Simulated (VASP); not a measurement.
# Zn2Se: phonons from a supercell, part 2 of 3

Aim: the phonon dispersion and thermal properties of Zn2Se. The cell is invented: it takes the structure of a Materials Project entry for Cu2Se (space group 225 there), with some of its atoms replaced by other elements, volume scaled by an estimate. It may not be a known or stable phase.

VASP 6.6.1; PBE; plane waves and PAW (Se, Zn); invented cell.

So far. Step 2 (Relax the host): The run ended after 4 ionic steps, 0.119 eV below its first step, once forces and stress met EDIFFG = -0.02. The relaxed cell has a = 6.402 Å (conventional setting).

## 3. Tight relaxation

Force constants are second derivatives, so residual forces and stress must first be far smaller than in an ordinary relaxation. Mesh or cutoff differ from the step before, as the input shows, which can move the cell too.

INCAR reads:

```
SYSTEM = Zn2Se
PREC = Accurate
ENCUT = 350
EDIFF = 1E-08
NELM = 120
ISMEAR = 1
SIGMA = 0.2
LREAL = .FALSE.
ALGO = Fast
GGA = PE
NBANDS = 21
LORBIT = 11
LWAVE = .FALSE.
LCHARG = .FALSE.
KPAR = 4
IBRION = 1
NSW = 30
ISIF = 3
EDIFFG = -0.002
POTIM = 0.4
```

POSCAR reads:

```
Zn2Se
1.0
    0.0000000000      3.2010780896      3.2010780896
    3.2010780896      0.0000000000      3.2010780896
    3.2010780896      3.2010780896      0.0000000000
Se Zn
1 2
Direct
    0.0000000000      0.0000000000      0.0000000000
    0.7500000000      0.7500000000      0.7500000000
    0.2500000000      0.2500000000      0.2500000000
```

KPOINTS reads:

```
Automatic mesh
0
Gamma
9 9 9
0 0 0
```

PAW data sets: Se and Zn (PBE family, release 64).

Command:

```bash
$ mpirun -np 4 vasp_std
```

The log of the run:

```text
[... set-up lines as in an earlier step ...]
 entering main loop
       N       E                     dE             d eps       ncg     rms          rms(c)
DAV:   1     0.134218219598E+03    0.13422E+03   -0.11602E+04  1470   0.136E+03
DAV:   2     0.275663080447E+01   -0.13146E+03   -0.12664E+03  1525   0.278E+02
DAV:   3    -0.557314615090E+01   -0.83298E+01   -0.82229E+01  1710   0.739E+01
DAV:   4    -0.568714116503E+01   -0.11400E+00   -0.11357E+00  1595   0.857E+00
DAV:   5    -0.568779708480E+01   -0.65592E-03   -0.65588E-03  1675   0.590E-01    0.586E+00
RMM:   6    -0.547601156615E+01    0.21179E+00   -0.57824E-01  1470   0.690E+00    0.368E+00
RMM:   7    -0.546553408903E+01    0.10477E-01   -0.78463E-02  1470   0.276E+00    0.149E+00
RMM:   8    -0.546448385338E+01    0.10502E-02   -0.11590E-02  1470   0.764E-01    0.459E-01
RMM:   9    -0.546425557482E+01    0.22828E-03   -0.28572E-03  1470   0.531E-01    0.894E-02
RMM:  10    -0.546430176619E+01   -0.46191E-04   -0.67202E-04  1471   0.253E-01    0.475E-02
RMM:  11    -0.546431970854E+01   -0.17942E-04   -0.18462E-04  1470   0.147E-01    0.453E-03
RMM:  12    -0.546432251389E+01   -0.28054E-05   -0.23293E-05  1471   0.408E-02    0.114E-02
RMM:  13    -0.546432245810E+01    0.55795E-07   -0.86369E-06  1472   0.312E-02    0.210E-03
RMM:  14    -0.546432249870E+01   -0.40604E-07   -0.11787E-06  1471   0.102E-02    0.115E-03
RMM:  15    -0.546432252672E+01   -0.28019E-07   -0.29021E-07  1453   0.523E-03    0.238E-04
RMM:  16    -0.546432252137E+01    0.53478E-08   -0.73398E-08  1298   0.239E-03
   1 F= -.54643225E+01 E0= -.54636295E+01  d E =-.546432E+01
 BRION: g(F)=  0.105E-43 g(S)=  0.129E-02
 bond charge predicted
       N       E                     dE             d eps       ncg     rms          rms(c)
DAV:   1    -0.548300977762E+01   -0.18687E-01   -0.23275E-01  1735   0.789E+00    0.961E-01
RMM:   2    -0.546725851187E+01    0.15751E-01   -0.61015E-02  1471   0.287E+00    0.325E-01
RMM:   3    -0.546568414444E+01    0.15744E-02   -0.14520E-03  1471   0.299E-01    0.164E-01
RMM:   4    -0.546519871788E+01    0.48543E-03   -0.47491E-04  1470   0.157E-01    0.544E-02
RMM:   5    -0.546514531665E+01    0.53401E-04   -0.14432E-04  1470   0.149E-01    0.194E-02
RMM:   6    -0.546514185991E+01    0.34567E-05   -0.28964E-05  1472   0.514E-02    0.503E-03
RMM:   7    -0.546514353699E+01   -0.16771E-05   -0.39523E-06  1470   0.212E-02    0.382E-03
RMM:   8    -0.546514334601E+01    0.19098E-06   -0.23072E-06  1470   0.146E-02    0.610E-04
RMM:   9    -0.546514334410E+01    0.19090E-08   -0.22514E-07  1465   0.496E-03    0.423E-04
RMM:  10    -0.546514331864E+01    0.25459E-07   -0.53048E-08  1285   0.207E-03    0.112E-04
RMM:  11    -0.546514329806E+01    0.20581E-07   -0.12839E-08   912   0.112E-03    0.211E-04
RMM:  12    -0.546514330170E+01   -0.36443E-08   -0.58096E-09   855   0.787E-04
   2 F= -.54651433E+01 E0= -.54644152E+01  d E =-.820780E-03
[...]
3 F= -.54652367E+01 E0= -.54644911E+01  d E =-.933715E-04
 BRION: g(F)=  0.122E-43 g(S)=  0.158E-05 retain N=  1 mean eig= 1.64
 eig:   1.639
 bond charge predicted
       N       E                     dE             d eps       ncg     rms          rms(c)
DAV:   1    -0.546529600089E+01   -0.59324E-04   -0.76510E-04  1770   0.447E-01    0.554E-02
RMM:   2    -0.546524375459E+01    0.52246E-04   -0.20815E-04  1471   0.167E-01    0.186E-02
RMM:   3    -0.546523820893E+01    0.55457E-05   -0.51501E-06  1471   0.189E-02    0.947E-03
RMM:   4    -0.546523638670E+01    0.18222E-05   -0.17078E-06  1470   0.960E-03    0.314E-03
RMM:   5    -0.546523614505E+01    0.24165E-06   -0.50853E-07  1470   0.885E-03    0.117E-03
RMM:   6    -0.546523616091E+01   -0.15861E-07   -0.10339E-07  1402   0.306E-03    0.309E-04
RMM:   7    -0.546523621804E+01   -0.57126E-07   -0.14110E-08   898   0.122E-03    0.234E-04
RMM:   8    -0.546523621749E+01    0.55024E-09   -0.93631E-09   813   0.990E-04
   4 F= -.54652362E+01 E0= -.54644884E+01  d E =0.455703E-06
 BRION: g(F)=  0.426E-43 g(S)=  0.761E-06 retain N=  1 mean eig= 0.97
 eig:   0.967
 reached required accuracy - stopping structural energy minimisation
```

The job ended after 18 s (4 MPI ranks of AMD EPYC 9R14 (Zen 4), shared host; peak memory 0.57 GiB; 70 s of CPU time).

From OUTCAR (step 3):

```text
  LATTYP: Found a face centered cubic cell.
 ALAT       =     6.4021561792

The static configuration has the point symmetry O_h .

 Found     35 irreducible k-points:

   k-points           NKPTS =     35   k-points in BZ     NKDIM =     35   number of bands    NBANDS=     21

   ENCUT  =  350.0 eV  25.72 Ry    5.07 a.u.   6.91  6.91  6.91*2*pi/ulx,y,z

   NELECT =      30.0000    total number of electrons

 E-fermi :   2.6231

 k-point     1 :       0.0000    0.0000    0.0000
  band No.  band energies     occupation
    ...
     11      -4.2716      2.00000
     12      -0.8350      2.00000
     13       0.1571      2.00000
     14       0.1571      2.00000
     15       0.1571      2.00000
     16       4.3171     -0.00000
     17       4.3171     -0.00000
     18       4.3171     -0.00000
     19       4.4329     -0.00000
     20       9.5831      0.00000
    ...

 k-point     2 :       0.1111    0.0000    0.0000
  band No.  band energies     occupation
    ...
     11      -4.2887      2.00000
     12      -1.4557      2.00000
     13       0.0632      2.00000
     14       0.0632      2.00000
     15       0.6082      2.00000
     16       3.3258     -0.00001
     17       4.5091     -0.00000
     18       4.5091     -0.00000
     19       5.9229     -0.00000
     20       8.7180      0.00000
    ...

  Total       -0.0044400     -0.0044400     -0.0044400      0.0000000      0.0000000     -0.0000000
  in kB       -0.1072894     -0.1072894     -0.1072894      0.0000000      0.0000000     -0.0000000
  external PRESSURE =      -0.1072894 kB  Pullay stress =       0.0000000 kB

  energy-cutoff  :      350.00
  volume of cell :       66.30
      direct lattice vectors                 reciprocal lattice vectors
    -0.000000000  3.212442117  3.212442117    -0.155644828  0.155644828  0.155644828
     3.212442117 -0.000000000  3.212442117     0.155644828 -0.155644828  0.155644828
     3.212442117  3.212442117 -0.000000000     0.155644828  0.155644828 -0.155644828

 POSITION                                       TOTAL-FORCE (eV/Angst)
 -----------------------------------------------------------------------------------
      0.00000     -0.00000      0.00000        -0.000000     -0.000000     -0.000000
      4.81866      4.81866      4.81866         0.000000      0.000000      0.000000
      1.60622      1.60622      1.60622        -0.000000     -0.000000     -0.000000
 -----------------------------------------------------------------------------------
    total drift:                                0.000000      0.000000      0.000000

  FREE ENERGIE OF THE ION-ELECTRON SYSTEM (eV)
  ---------------------------------------------------
  free  energy   TOTEN  =        -5.4652362175 eV

  energy  without entropy=       -5.4629927527  energy(sigma->0) =       -5.46448840

 total charge
# of ion       s       p       d       tot
------------------------------------------
    1        1.518   2.185   0.049   3.751
    2        0.655   0.233   9.743  10.631
    3        0.655   0.233   9.743  10.631
--------------------------------------------------
tot          2.827   2.650  19.536  25.013

[... 3 parts as in an earlier step ...]

[... 7 further parts left out ...]
```

CONTCAR:

```
Zn2Se
   1.00000000000000
    -0.0000000000000000    3.2124421170304442    3.2124421170304442
     3.2124421170304442   -0.0000000000000000    3.2124421170304442
     3.2124421170304442    3.2124421170304442   -0.0000000000000000
  Se              Zn
     1     2
Direct
    -0.0000000000000000    0.0000000000000000   -0.0000000000000000
     0.7500000000000000    0.7500000000000000    0.7500000000000000
     0.2500000000000000    0.2500000000000000    0.2500000000000000
```

Relaxation path:

| step | energy less that of the first step (eV) | largest force (eV/Å) | pressure (GPa) | volume (Å³) |
| --- | --- | --- | --- | --- |
| 1 | 0.0000 | 0.0000 | 0.45 | 65.60 |
| 2 | -0.0008 | 0.0000 | 0.14 | 66.07 |
| 3 | -0.0009 | 0.0000 | 0.02 | 66.28 |
| 4 | -0.0009 | 0.0000 | -0.01 | 66.30 |

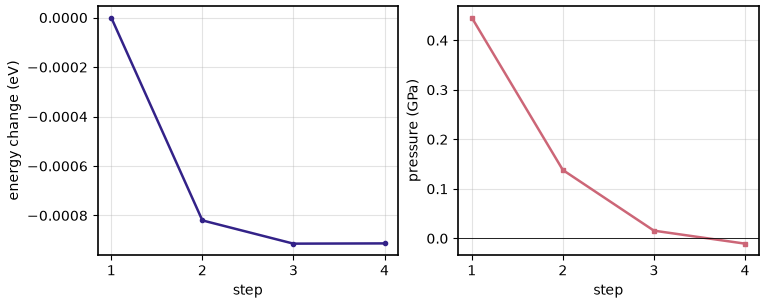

Energy and pressure along the relaxation.

| conventional cell, symmetrised | before | after | change |
| --- | --- | --- | --- |
| a (Å) | 6.402 | 6.425 | +0.4 % |
| b (Å) | 6.402 | 6.425 | +0.4 % |
| c (Å) | 6.402 | 6.425 | +0.4 % |
| volume (Å³/atom) | 21.87 | 22.10 | +1.1 % |

The relaxed structure:

```xyz
3
Lattice="0.0000 3.2124 3.2124 3.2124 0.0000 3.2124 3.2124 3.2124 0.0000" Properties=species:S:1:pos:R:3 pbc="T T T"
Se    0.0000    0.0000    0.0000
Zn    4.8187    4.8187    4.8187
Zn    1.6062    1.6062    1.6062
```

This step gave:

* electronic steps: 45
* free energy (TOTEN): -5.465 eV
* energy at zero smearing: -5.464 eV
* Fermi energy: 2.623 eV
* pressure: -0.01073 GPa

The run ended after 4 ionic steps, 0.001 eV below its first step, once forces and stress met EDIFFG = -0.002.

## 4. Force constants in the supercell

System of this step: Zn2Se. Symmetry: Fm-3m, No. 225, cubic system. Conventional cell: a = 6.425 Å, b = 6.425 Å, c = 6.425 Å, α = 90.00°, β = 90.00°, γ = 90.00°. Nearest to Se lie 8 Zn at 2.78 Å. Nearest to Zn lie 4 Se at 2.78 Å. it takes the structure of a Materials Project entry for Cu2Se (space group 225 there), with some of its atoms replaced by other elements, volume scaled by an estimate. Farther neighbours and most contacts between anions are not listed.

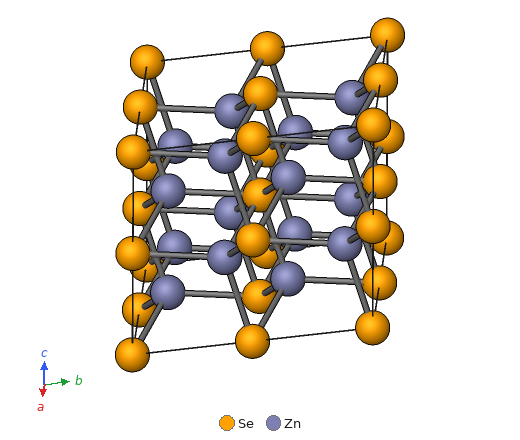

The cell of this step (selenium orange, zinc blue). Some periodic images of atoms are drawn too.

Each independent atom is moved by 0.015 Å both ways; the forces give the force constants out to half the supercell.

INCAR reads:

```
SYSTEM = Zn2Se
PREC = Accurate
ENCUT = 350
EDIFF = 1E-07
NELM = 120
ISMEAR = 1
SIGMA = 0.2
LREAL = .FALSE.
ALGO = Fast
GGA = PE
NBANDS = 148
LWAVE = .FALSE.
LCHARG = .FALSE.
KPAR = 4
IBRION = 6
NSW = 1
NFREE = 2
POTIM = 0.015
ISIF = 0
ADDGRID = .TRUE.
```

POSCAR reads:

```
Zn2Se
1.0
    0.0000000000      6.4248842340      6.4248842340
    6.4248842340      0.0000000000      6.4248842340
    6.4248842340      6.4248842340      0.0000000000
Se Zn
8 16
Direct
    0.0000000000      0.0000000000      0.0000000000
    0.0000000000      0.0000000000      0.5000000000
    0.0000000000      0.5000000000      0.0000000000
    0.0000000000      0.5000000000      0.5000000000
    0.5000000000      0.0000000000      0.0000000000
    0.5000000000      0.0000000000      0.5000000000
    0.5000000000      0.5000000000      0.0000000000
    0.5000000000      0.5000000000      0.5000000000
    0.3750000000      0.3750000000      0.3750000000
    0.3750000000      0.3750000000      0.8750000000
    0.3750000000      0.8750000000      0.3750000000
    0.3750000000      0.8750000000      0.8750000000
    0.8750000000      0.3750000000      0.3750000000
    0.8750000000      0.3750000000      0.8750000000
    0.8750000000      0.8750000000      0.3750000000
    0.8750000000      0.8750000000      0.8750000000
    0.1250000000      0.1250000000      0.1250000000
    0.1250000000      0.1250000000      0.6250000000
    0.1250000000      0.6250000000      0.1250000000
    0.1250000000      0.6250000000      0.6250000000
    0.6250000000      0.1250000000      0.1250000000
    0.6250000000      0.1250000000      0.6250000000
    0.6250000000      0.6250000000      0.1250000000
    0.6250000000      0.6250000000      0.6250000000
```

KPOINTS reads:

```
Automatic mesh
0
Gamma
4 4 4
0 0 0
```

Command:

```bash
$ mpirun -np 4 vasp_std
```

The log of the run:

```text
[banner, memory and clock lines left out]
running    4 mpi-ranks, on    1 nodes
 distrk:  each k-point on    1 cores,    4 groups
 distr:  one band on    1 cores,    1 groups

 POSCAR found type information on POSCAR SeZn
 POSCAR found :  2 types and      24 ions
|                                                                             |
|               ----> ADVICE to this user running VASP <----                  |
|                                                                             |
|     You have a (more or less) 'large supercell' and for larger cells it     |
|     might be more efficient to use real-space projection operators.         |
|     Therefore, try LREAL= Auto in the INCAR file.                           |
|     Mind: For very accurate calculation, you might also keep the            |
|     reciprocal projection scheme (i.e. LREAL=.FALSE.).                      |
|                                                                             |

 LDA part: xc-table for (Slater+PW92), standard interpolation
 POSCAR, INCAR and KPOINTS ok, starting setup
 FFT: planning ... GRIDC
 FFT: planning ... GRID_SOFT
 FFT: planning ... GRID
 WAVECAR not read
 entering main loop
       N       E                     dE             d eps       ncg     rms          rms(c)
DAV:   1     0.172148931997E+04    0.17215E+04   -0.84569E+04  2368   0.155E+03
DAV:   2     0.212944240511E+03   -0.15085E+04   -0.14495E+04  2368   0.395E+02
DAV:   3    -0.266817024920E+02   -0.23963E+03   -0.22717E+03  2544   0.145E+02
DAV:   4    -0.450978362013E+02   -0.18416E+02   -0.17836E+02  2688   0.374E+01
DAV:   5    -0.454610892598E+02   -0.36325E+00   -0.36090E+00  2560   0.454E+00    0.163E+01
RMM:   6    -0.437220830818E+02    0.17390E+01   -0.53567E+00  2368   0.796E+00    0.103E+01
RMM:   7    -0.436448022723E+02    0.77281E-01   -0.11822E+00  2371   0.361E+00    0.325E+00
RMM:   8    -0.436418182215E+02    0.29841E-02   -0.17234E-01  2396   0.120E+00    0.101E+00
RMM:   9    -0.436351084991E+02    0.67097E-02   -0.41827E-02  2368   0.696E-01    0.325E-01
RMM:  10    -0.436349761503E+02    0.13235E-03   -0.60699E-03  2402   0.280E-01    0.886E-02
RMM:  11    -0.436353636146E+02   -0.38746E-03   -0.15763E-03  2384   0.102E-01    0.309E-02
RMM:  12    -0.436353928355E+02   -0.29221E-04   -0.27837E-04  2380   0.513E-02    0.194E-02
RMM:  13    -0.436354047610E+02   -0.11926E-04   -0.10101E-04  2390   0.385E-02    0.176E-02
RMM:  14    -0.436354019542E+02    0.28068E-05   -0.26276E-05  2411   0.192E-02    0.324E-03
RMM:  15    -0.436354024226E+02   -0.46835E-06   -0.50490E-06  2403   0.547E-03    0.308E-03
RMM:  16    -0.436354024360E+02   -0.13439E-07   -0.40013E-07  1580   0.164E-03
   1 F= -.43635402E+02 E0= -.43633549E+02  d E =-.555895E-02
 Found     2 degrees of freedom:
 Finite differences POTIM= 0.01500 DOF=   2
 bond charge predicted
       N       E                     dE             d eps       ncg     rms          rms(c)
DAV:   1    -0.436346981716E+02    0.70425E-03   -0.17003E-01  3992   0.643E-01    0.124E-01
RMM:   2    -0.436352742987E+02   -0.57613E-03   -0.62183E-03  3848   0.163E-01    0.305E-02
RMM:   3    -0.436353270948E+02   -0.52796E-04   -0.67921E-04  3879   0.593E-02    0.198E-02
RMM:   4    -0.436353342346E+02   -0.71397E-05   -0.11385E-04  3936   0.293E-02    0.110E-02
RMM:   5    -0.436353349943E+02   -0.75971E-06   -0.21617E-05  3891   0.140E-02    0.629E-03
RMM:   6    -0.436353354420E+02   -0.44773E-06   -0.45162E-06  3595   0.555E-03    0.332E-03
RMM:   7    -0.436353355065E+02   -0.64516E-07   -0.88428E-07  2909   0.244E-03
   2 F= -.43635336E+02 E0= -.43633481E+02  d E =-.556208E-02
[...]
3 F= -.43635336E+02 E0= -.43633481E+02  d E =-.556211E-02
[...]
4 F= -.43635249E+02 E0= -.43633397E+02  d E =-.555708E-02
 Finite differences progress:
  Degree of freedom:   2/  2
  Displacement:        1/  2
  Total:               3/  4
 bond charge predicted
       N       E                     dE             d eps       ncg     rms          rms(c)
DAV:   1    -0.436345454469E+02    0.70367E-03   -0.34151E+00  5472   0.485E+00    0.949E-02
RMM:   2    -0.436351659756E+02   -0.62053E-03   -0.63879E-03  5328   0.263E-01    0.537E-02
RMM:   3    -0.436352380889E+02   -0.72113E-04   -0.77047E-04  5332   0.915E-02    0.272E-02
RMM:   4    -0.436352470416E+02   -0.89527E-05   -0.12794E-04  5455   0.416E-02    0.104E-02
RMM:   5    -0.436352493841E+02   -0.23425E-05   -0.21891E-05  5349   0.157E-02    0.495E-03
RMM:   6    -0.436352497340E+02   -0.34992E-06   -0.43350E-06  5409   0.777E-03    0.352E-03
RMM:   7    -0.436352498083E+02   -0.74313E-07   -0.81331E-07  4786   0.303E-03
   5 F= -.43635250E+02 E0= -.43633397E+02  d E =-.555720E-02
 Finite differences progress:
  Degree of freedom:   2/  2
  Displacement:        2/  2
  Total:               4/  4
```

It took 10 min on 4 MPI ranks; peak memory 5 GiB.

(Continued in part 3 of 3.)

[Lines on the potential files, build, host, timing and source positions are cut from VASP's logs without a mark.]

[Logs are printed without paths, hosts, clocks, repeated set-up lines and the standing remarks that a program may print on its own settings, such as how far it seeks lower states.]

[Hosts, paths, dates, database ids (printed as entryN), source tags and the programs' standing remarks are cut or masked in the printed files.]

[Runs that stopped without an error message from VASP are left out.]
